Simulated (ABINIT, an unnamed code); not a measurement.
# RbBr (Pm-3m): the gap against temperature

Aim: how phonons shift the band gap of RbBr (Pm-3m), at zero temperature and above.

Program: ABINIT 10.8.3. Level of theory: DFT LDA, scalar-relativistic, plane waves, PseudoDojo norm-conserving pseudopotentials. Results are calculated unless marked as measured.

**1. The structure**

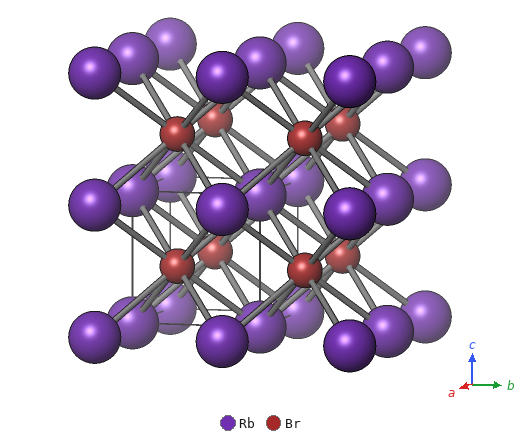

Start, viewed slightly off an axis; rubidium purple, bromine red. 2×2×2 cells are drawn. Some periodic images of atoms are drawn too.

**2. Relaxation**

The harmonic expansion starts where the forces on the atoms vanish, and stress shifts the frequencies, so cell and atoms are relaxed with tight thresholds.

The starting cell comes from a relaxation made beforehand in the unnamed code (LDA, PseudoDojo NC).

Contents of relax.abi:

```
# relaxation
ionmov 2
optcell 2
ecutsm 0.5
dilatmx 1.08
ntime 40
tolmxf 1.0d-05
tolvrs 1.0d-14
prtwf 0
prtden 0
chksymtnons 0

# basis, mesh and filling
ecut 18.0
ngkpt 6 6 6
nshiftk 1
shiftk 0.0 0.0 0.0
istwfk *1
occopt 1
nband 8
nstep 100
diemac 9.0
prtebands 0
prtgsr 0
useylm 1

# cell and atoms
acell 7.499540626 7.499540626 7.499540626
rprim 
    1.0 0.0 0.0
    0.0 1.0 0.0
    0.0 0.0 1.0
ntypat 2
znucl 37 35
natom 2
typat 1 2
xred 
    0.0 0.0 0.0
    0.5 0.5 0.5
pp_dirpath "./pseudo"
pseudos "Rb.upf, Br.upf"
```

Started as:

```console
> OMP_NUM_THREADS=1 mpirun -n 2 abinit relax.abi > relax.log
```

Numbers of over 12 decimals in the logs are rounded to 6 here.

relax.abo, the main output file:

```text
[banners, grids, parts of the stress and lines that vanish by symmetry left out]
- input  file    -> relax.abi
- output file    -> relax.abo
- root for input  files -> relaxi
[...]
Symmetries : space group Pm -3 m (#221); Bravais cP (primitive cubic)
[...]
mpw =        1956          nfft =       32768          nkpt =          20
[...]
== DATASET  1 ==================================================================
[...]
cutoff_energies: {ecut:  18.0, pawecutdg:  -1.0, }
[...]
ETOT  1  -43.005494724041    -4.301E+01 1.493E-02 3.391E+01
 ETOT  2  -43.017937566103    -1.244E-02 1.832E-06 8.086E-01
 ETOT  3  -43.018271212116    -3.336E-04 3.750E-06 1.667E-01
 ETOT  4  -43.018299485016    -2.827E-05 6.939E-07 4.293E-04
 ETOT  5  -43.018299529046    -4.403E-08 1.099E-09 6.951E-06
[...]
At SCF step   10       vres2   =  4.21E-15 < tolvrs=  1.00E-14 =>converged.
[...]
sigma(1 1)=  3.02248053E-07  sigma(3 2)=  0.00000000E+00
  sigma(2 2)=  3.02248053E-07  sigma(3 1)=  0.00000000E+00
  sigma(3 3)=  3.02248053E-07  sigma(2 1)=  0.00000000E+00
[...]
convergence: {deltae: -4.334E-13, res2:  4.210E-15, residm:  8.811E-18, diffor: null, }
etotal    :  -4.30182995E+01
[...]
ETOT  1  -43.018299533851    -4.302E+01 2.812E-11 2.624E-06
[...]
At SCF step    7       vres2   =  6.47E-16 < tolvrs=  1.00E-14 =>converged.
[...]
sigma(1 1)=  2.79297880E-07  sigma(3 2)=  0.00000000E+00
  sigma(2 2)=  2.79297880E-07  sigma(3 1)=  0.00000000E+00
  sigma(3 3)=  2.79297880E-07  sigma(2 1)=  0.00000000E+00
[...]
convergence: {deltae:  5.684E-14, res2:  6.468E-16, residm:  3.873E-19, diffor: null, }
etotal    :  -4.30182995E+01
[...]
ETOT  1  -43.018299454507    -4.302E+01 3.802E-10 3.883E-04
[...]
ETOT  7  -43.018299554301     7.532E-13 5.643E-17 9.267E-14
 ETOT  8  -43.018299554302    -3.482E-13 2.787E-19 1.597E-15
 At SCF step    8       vres2   =  1.60E-15 < tolvrs=  1.00E-14 =>converged.
[...]
sigma(1 1)= -1.12039997E-09  sigma(3 2)=  0.00000000E+00
  sigma(2 2)= -1.12039997E-09  sigma(3 1)=  0.00000000E+00
  sigma(3 3)= -1.12039997E-09  sigma(2 1)=  0.00000000E+00
[...]
convergence: {deltae: -3.482E-13, res2:  1.597E-15, residm:  2.787E-19, diffor: null, }
etotal    :  -4.30182996E+01
[...]
At Broyd/MD step   3, gradients are converged :
[...]
sigma(1 1)= -1.12039997E-09  sigma(3 2)=  0.00000000E+00
  sigma(2 2)= -1.12039997E-09  sigma(3 1)=  0.00000000E+00
  sigma(3 3)= -1.12039997E-09  sigma(2 1)=  0.00000000E+00
[...]
- sigma(1 1)= -3.29633052E-05  sigma(3 2)=  0.00000000E+00
- sigma(2 2)= -3.29633052E-05  sigma(3 1)=  0.00000000E+00
- sigma(3 3)= -3.29633052E-05  sigma(2 1)=  0.00000000E+00
[...]
fcart     -0.0000000000E+00 -0.0000000000E+00 -0.0000000000E+00
           strten     -1.1203999716E-09 -1.1203999698E-09 -1.1203999707E-09
================================================================================

[key lines of the parts left out:]
pressure_GPa:   3.2963E-05
Total energy (etotal) [Ha]= -4.30182995543015E+01
```

It took 16 s on 2 MPI ranks of Arm Neoverse N1, shared host; 32 s of CPU time.

Little changed from the start: no atom moved by 0.005 Å and no cell edge by 0.1 %.

This step gave:

```
volume per atom : 31.24 Å³
pressure        : 3.30e-5 GPa
```

**3. Self-consistent run for the response**

The response is built on these wavefunctions, so the potential is converged far more tightly than an energy would need.

Contents of gs.abi:

```
# ground state
tolvrs 1.0d-16
prtden 1
prtwf 1
prtpot 1

# basis, mesh and filling
ecut 18.0
ngkpt 6 6 6
nshiftk 1
shiftk 0.0 0.0 0.0
istwfk *1
occopt 1
nband 8
nstep 100
diemac 9.0
prtebands 0
prtgsr 0
useylm 1

# cell and atoms
acell 7.498645358 7.498645358 7.498645358
rprim 
    1.0 0.0 0.0
    0.0 1.0 0.0
    0.0 0.0 1.0
ntypat 2
znucl 37 35
natom 2
typat 1 2
xred 
    0.0 0.0 0.0
    0.5 0.5 0.5
pp_dirpath "./pseudo"
pseudos "Rb.upf, Br.upf"
```

Started as:

```console
> OMP_NUM_THREADS=1 mpirun -n 2 abinit gs.abi > gs.log
```

gs.abo, the main output file:

```text
[banners, grids, parts of the stress and lines that vanish by symmetry left out]
- input  file    -> gs.abi
- output file    -> gs.abo
- root for input  files -> gsi
[...]
Symmetries : space group Pm -3 m (#221); Bravais cP (primitive cubic)
[...]
mpw =        1568          nfft =       27000          nkpt =          20
[...]
== DATASET  1 ==================================================================
[...]
cutoff_energies: {ecut:  18.0, pawecutdg:  -1.0, }
[...]
ETOT  1  -43.005002023425    -4.301E+01 1.014E-01 2.622E+01
 ETOT  2  -43.018332902528    -1.333E-02 1.064E-04 4.956E-01
 ETOT  3  -43.018563765828    -2.309E-04 2.167E-06 1.381E-01
 ETOT  4  -43.018592609619    -2.884E-05 7.473E-07 2.397E-04
 ETOT  5  -43.018592664740    -5.512E-08 1.052E-09 2.825E-05
[...]
ETOT 11  -43.018592673231     2.842E-13 4.748E-19 4.304E-16
 ETOT 12  -43.018592673231    -2.558E-13 2.542E-21 3.050E-19
 At SCF step   12       vres2   =  3.05E-19 < tolvrs=  1.00E-16 =>converged.
[...]
sigma(1 1)=  3.51680064E-05  sigma(3 2)=  0.00000000E+00
  sigma(2 2)=  3.51680064E-05  sigma(3 1)=  0.00000000E+00
  sigma(3 3)=  3.51680064E-05  sigma(2 1)=  0.00000000E+00
[...]
convergence: {deltae: -2.558E-13, res2:  3.050E-19, residm:  2.542E-21, diffor: null, }
etotal    :  -4.30185927E+01
[...]
sigma(1 1)=  3.51680064E-05  sigma(3 2)=  0.00000000E+00
  sigma(2 2)=  3.51680064E-05  sigma(3 1)=  0.00000000E+00
  sigma(3 3)=  3.51680064E-05  sigma(2 1)=  0.00000000E+00
[...]
- sigma(1 1)=  1.03467847E+00  sigma(3 2)=  0.00000000E+00
- sigma(2 2)=  1.03467847E+00  sigma(3 1)=  0.00000000E+00
- sigma(3 3)=  1.03467847E+00  sigma(2 1)=  0.00000000E+00
[...]
fcart     -0.0000000000E+00 -0.0000000000E+00 -0.0000000000E+00
           strten      3.5168006360E-05  3.5168006360E-05  3.5168006360E-05
================================================================================

[key lines of the parts left out:]
pressure_GPa:  -1.0347E+00
```

The job ended after 10 s (2 MPI ranks; 20 s of CPU time).

This step gave:

| Quantity | Value |
| --- | --- |
| pressure | -1.035 GPa |

The cell stands at -1.0 GPa: the relaxation ran with a smoothed cutoff, and the difference is a stress of the finite basis.

**4. Empty bands**

Empty bands on the ground state's density check that the gap assumed so far is there in this cell.

Contents of gap.abi:

```
# empty bands on the ground state's density
iscf -2
getden_filepath "gso_DEN"
tolwfr 1.0d-12
nbdbuf 2
prtwf 0

# basis, mesh and filling
ecut 18.0
ngkpt 6 6 6
nshiftk 1
shiftk 0.0 0.0 0.0
istwfk *1
occopt 1
nband 12
nstep 100
diemac 9.0
prtebands 0
prtgsr 0
useylm 1

# cell and atoms
acell 7.498645358 7.498645358 7.498645358
rprim 
    1.0 0.0 0.0
    0.0 1.0 0.0
    0.0 0.0 1.0
ntypat 2
znucl 37 35
natom 2
typat 1 2
xred 
    0.0 0.0 0.0
    0.5 0.5 0.5
pp_dirpath "./pseudo"
pseudos "Rb.upf, Br.upf"
```

Started as:

```console
> OMP_NUM_THREADS=1 mpirun -n 2 abinit gap.abi > gap.log
```

gap.abo, the main output file:

```text
[banners, grids, parts of the stress and lines that vanish by symmetry left out]
- input  file    -> gap.abi
- output file    -> gap.abo
- root for input  files -> gapi
[...]
Symmetries : space group Pm -3 m (#221); Bravais cP (primitive cubic)
[...]
mpw =        1568          nfft =       27000          nkpt =          20
[...]
== DATASET  1 ==================================================================
[...]
cutoff_energies: {ecut:  18.0, pawecutdg:  -1.0, }
[...]
-outvars: echo values of variables after computation
            acell      7.4986453580E+00  7.4986453580E+00  7.4986453580E+00 Bohr
================================================================================
```

It took 8.6 s on 2 MPI ranks; 17 s of CPU time.

Read from the output:

```yaml
gap_on_the_k_mesh: 4.108 eV
```

In this cell the gap on the mesh is 4.1 eV, indirect (smallest direct 4.3 eV), so fixed occupations hold.

**5. Linear response at Γ**

The derivative of the wavefunctions by k comes first, since the response to a field is built on it; then the field and the displacements that symmetry doesn't supply are solved at q = 0.

It reads the wavefunctions written in step 3.

Contents of dfpt_gamma.abi:

```
ndtset 2

# common to the responses
getwfk_filepath "gso_WFK"
kptopt 2
nqpt 1
qpt 0.0 0.0 0.0
asr 0
chneut 0

# d/dk
rfelfd1 2
rfdir1 1 1 1
iscf1 -3
tolwfr1 1.0d-20

# displacements, field
rfphon2 1
rfatpol2 1 2
rfdir2 1 1 1
rfelfd2 3
getddk2 1
tolvrs2 1.0d-10
prtwf2 0
prtpot2 1

# basis, mesh and filling
ecut 18.0
ngkpt 6 6 6
nshiftk 1
shiftk 0.0 0.0 0.0
istwfk *1
occopt 1
nband 8
nstep 100
diemac 9.0
prtebands 0
prtgsr 0
useylm 1

# cell and atoms
acell 7.498645358 7.498645358 7.498645358
rprim 
    1.0 0.0 0.0
    0.0 1.0 0.0
    0.0 0.0 1.0
ntypat 2
znucl 37 35
natom 2
typat 1 2
xred 
    0.0 0.0 0.0
    0.5 0.5 0.5
pp_dirpath "./pseudo"
pseudos "Rb.upf, Br.upf"
```

Started as:

```console
> OMP_NUM_THREADS=1 mpirun -n 2 abinit dfpt_gamma.abi > dfpt_gamma.log
```

dfpt_gamma.abo, the main output file:

```text
[banners, grids, parts of the stress and lines that vanish by symmetry left out]
- input  file    -> dfpt_gamma.abi
- output file    -> dfpt_gamma.abo
- root for input  files -> dfpt_gammai
[...]
DATASET    1 : space group Pm -3 m (#221); Bravais cP (primitive cubic)
[...]
nfft =       27000          nkpt =         112
[...]
DATASET    2 : space group Pm -3 m (#221); Bravais cP (primitive cubic)
[...]
nfft =       27000          nkpt =         112
[...]
== DATASET  1 ==================================================================
[...]
cutoff_energies: {ecut:  18.0, pawecutdg:  -1.0, }
[...]
- 35.00000   7.00000  180309                  znucl, zion, pspdat
[...]
Perturbation : derivative vs k along direction   1
[...]
-ETOT  1  -11.604145683520     -1.160E+01 1.530E-01 0.000E+00
 ETOT  2  -11.615546387775     -1.140E-02 1.779E-03 0.000E+00
 ETOT  3  -11.615586404659     -4.002E-05 1.854E-05 0.000E+00
 ETOT  4  -11.615586648767     -2.441E-07 2.532E-07 0.000E+00
 ETOT  5  -11.615586650687     -1.920E-09 3.466E-09 0.000E+00
[...]
At SCF step   12   max residual=  9.97E-21 < tolwfr=  1.00E-20 =>converged.
[...]
Perturbation : derivative vs k along direction   2
[...]
-ETOT  1  -11.604011659208     -1.160E+01 1.530E-01 0.000E+00
[...]
At SCF step   12   max residual=  9.94E-21 < tolwfr=  1.00E-20 =>converged.
[...]
Perturbation : derivative vs k along direction   3
[...]
-ETOT  1  -11.604145689514     -1.160E+01 1.530E-01 0.000E+00
[...]
At SCF step   12   max residual=  9.97E-21 < tolwfr=  1.00E-20 =>converged.
[...]
1        1       1.0299318718    0.0000000000
     1        2       0.0000000000    0.0000000000
     1        3       0.0000000000    0.0000000000
     2        1       0.0000000000    0.0000000000
     2        2       1.0299318718    0.0000000000
     2        3       0.0000000000    0.0000000000
     3        1       0.0000000000    0.0000000000
     3        2       0.0000000000    0.0000000000
     3        3       1.0299318718   -0.0000000000
[...]
== DATASET  2 ==================================================================
[...]
cutoff_energies: {ecut:  18.0, pawecutdg:  -1.0, }
[...]
Perturbation : displacement of atom   1   along direction   1
[...]
-ETOT  1   1.085709     -1.067E+03 3.166E+00 3.445E+01
[...]
At SCF step    9       vres2   =  1.32E-12 < tolvrs=  1.00E-10 =>converged.
[...]
Perturbation : displacement of atom   2   along direction   1
[...]
-ETOT  1  0.952208     -4.836E+02 1.117E+00 2.726E+02
[...]
At SCF step    9       vres2   =  1.67E-12 < tolvrs=  1.00E-10 =>converged.
[...]
Perturbation : homogeneous electric field along direction   1
[...]
-ETOT  1  -44.256204103660     -4.426E+01 2.568E+00 7.397E+03
[...]
ETOT  8  -51.233272243687     -1.761E-10 6.740E-13 2.536E-09
 ETOT  9  -51.233272243689     -1.378E-12 2.548E-14 3.681E-11
 At SCF step    9       vres2   =  3.68E-11 < tolvrs=  1.00E-10 =>converged.
[...]
Dielectric tensor, in cartesian coordinates,
[...]
1    4   1    4         3.1748003976        -0.0000000000
   1    4   2    4        -0.0000000000        -0.0000000000
   1    4   3    4        -0.0000000000        -0.0000000000
   2    4   1    4        -0.0000000000        -0.0000000000
   2    4   2    4         3.1748003976        -0.0000000000
   2    4   3    4        -0.0000000000        -0.0000000000
   3    4   1    4        -0.0000000000        -0.0000000000
   3    4   2    4        -0.0000000000        -0.0000000000
   3    4   3    4         3.1748003976        -0.0000000000
  Effective charges, in cartesian coordinates,
[...]
1    1   1    4         1.2295027197         0.0000000000
   2    1   1    4         0.0000000000         0.0000000000
   3    1   1    4         0.0000000000         0.0000000000
   1    2   1    4        -1.2343565226         0.0000000000
   2    2   1    4         0.0000000000         0.0000000000
[...]
Effective charges, in cartesian coordinates,
[...]
2    4   1    2         0.0000000000         0.0000000000
   3    4   1    2         0.0000000000         0.0000000000
   1    4   2    2         0.0000000000         0.0000000000
   2    4   2    2        -1.2343568731         0.0000000000
   3    4   2    2         0.0000000000         0.0000000000
   1    4   3    2         0.0000000000         0.0000000000
   2    4   3    2         0.0000000000         0.0000000000
   3    4   3    2        -1.2343568731         0.0000000000
  Phonon wavevector (reduced coordinates) :  0.00000  0.00000  0.00000
 Phonon energies in Hartree :
[...]
Phonon frequencies in cm-1    :
-  2.610690E-01  2.610692E-01  2.610697E-01  8.833076E+01  8.833076E+01
-  8.833076E+01
  Phonon at Gamma, with non-analyticity in the
[...]
Phonon energies in Hartree :
[...]
Phonon frequencies in cm-1    :
-  2.610690E-01  2.610692E-01  2.908347E-01  8.833076E+01  8.833076E+01
-  1.300761E+02
  Phonon at Gamma, with non-analyticity in the
[...]
Phonon energies in Hartree :
[...]
Phonon frequencies in cm-1    :
-  2.610690E-01  2.610697E-01  2.908342E-01  8.833076E+01  8.833076E+01
-  1.300761E+02
  Phonon at Gamma, with non-analyticity in the
[...]
Phonon energies in Hartree :
[...]
Phonon frequencies in cm-1    :
-  2.610692E-01  2.610697E-01  2.908341E-01  8.833076E+01  8.833076E+01
-  1.300761E+02
[...]
fcart2     0.0000000000E+00  0.0000000000E+00  0.0000000000E+00
           strten2     0.0000000000E+00  0.0000000000E+00  0.0000000000E+00
================================================================================
```

The job ended after 2.5 min (2 MPI ranks; 5 min of CPU time).

This step gave:

| Item | Value |
| --- | --- |
| miss of the charge sum rule | 0.004854 e |
| largest acoustic frequency at the zone centre before the sum rule | 0.26 cm⁻¹ |
| highest optical zone-centre mode (no LO-TO term) | 88.33 cm⁻¹ |
| lowest optical zone-centre mode | 88.33 cm⁻¹ |
| mean high-frequency dielectric constant | 3.175 |
| largest Born charge in size (third of the trace) | 1.234 e |

Born charge (rows field, columns displacement), before the sum rule (e), principal values of the symmetric part by kind of site:

```
atom  atoms with these values    low  middle   high   mean
 Rb1                        1   1.23    1.23   1.23   1.23
 Br2                        1  -1.23   -1.23  -1.23  -1.23
```

In full for Rb1:

```
1.23 0.00 0.00
0.00 1.23 0.00
0.00 0.00 1.23
```

High-frequency dielectric tensor:

```
3.17 0.00 0.00
0.00 3.17 0.00
0.00 0.00 3.17
```

The acoustic modes at Γ come out as far as 0.3 cm⁻¹ from zero, where they should vanish, a small numerical error; the Born charges miss their sum rule by 0.0049 e, which is good.

(Continued in part 2 of 5.)

[Host names and launcher messages were left out of these logs when they were recorded.]

[Logs are printed without paths, hosts, clocks, repeated set-up lines and the standing remarks that a program may print on its own settings, such as how far it seeks lower states.]

[Hosts, paths, dates, database ids (printed as entryN), source tags and the programs' standing remarks are cut or masked in the printed files.]
